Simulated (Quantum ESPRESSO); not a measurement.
# Electron bands of PbTe

PbTe in the cubic space group Fm3̄m; a = 6.462 Å. The bands below were calculated in Quantum ESPRESSO with the PBE functional (a plane-wave cutoff of 1197 eV). Dots are the computed points. Zero is the top of the valence band.

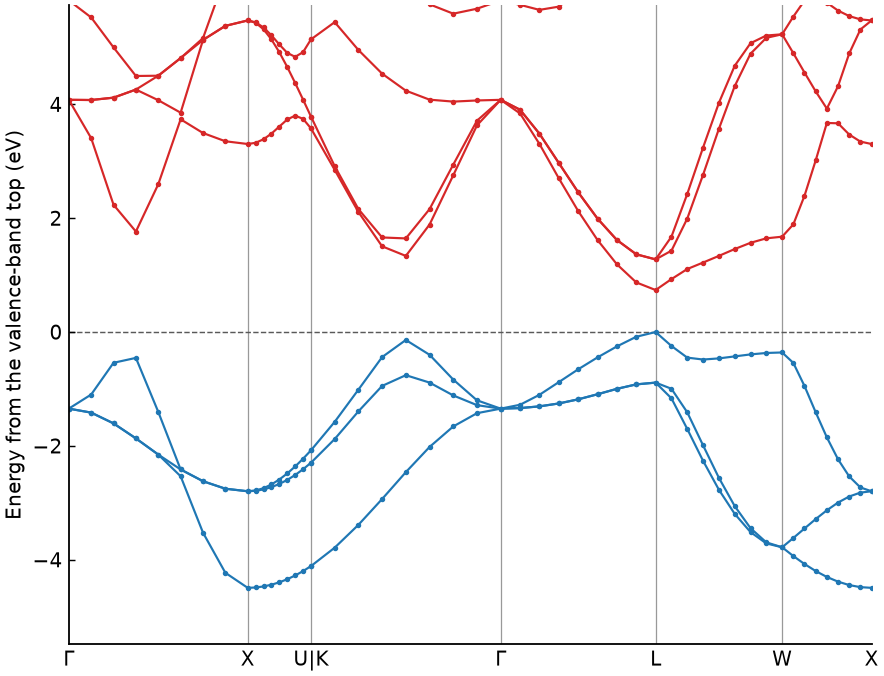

## Exercises

1. Where on the path is the highest filled state?
2. Where is the bottom of the conduction band?
3. Is the gap on this path direct, and how large is it?

## Answers

1. At L.
2. At L.
3. Direct, 0.74 eV.

Spin–orbit coupling is left out; with Pb and Te in the crystal it would split and shift some of these bands, gaps included.

Measured cost of this study's runs, whether or not they are used above (Quantum ESPRESSO's pw.x, PBE, TePb, 2 atoms, cutoff 88 Ry), all on 8 MPI ranks of Arm Neoverse V1, shared host:

| run | k-mesh | wall time |
| --- | --- | --- |
| SCF | 6×6×6 | 10 s |
| bands at fixed density | – | 7.4 s |

Each time is that of one step. Some steps read the files of earlier runs, which need not all be listed here.

[This study's Quantum ESPRESSO runs used version 7.5.]
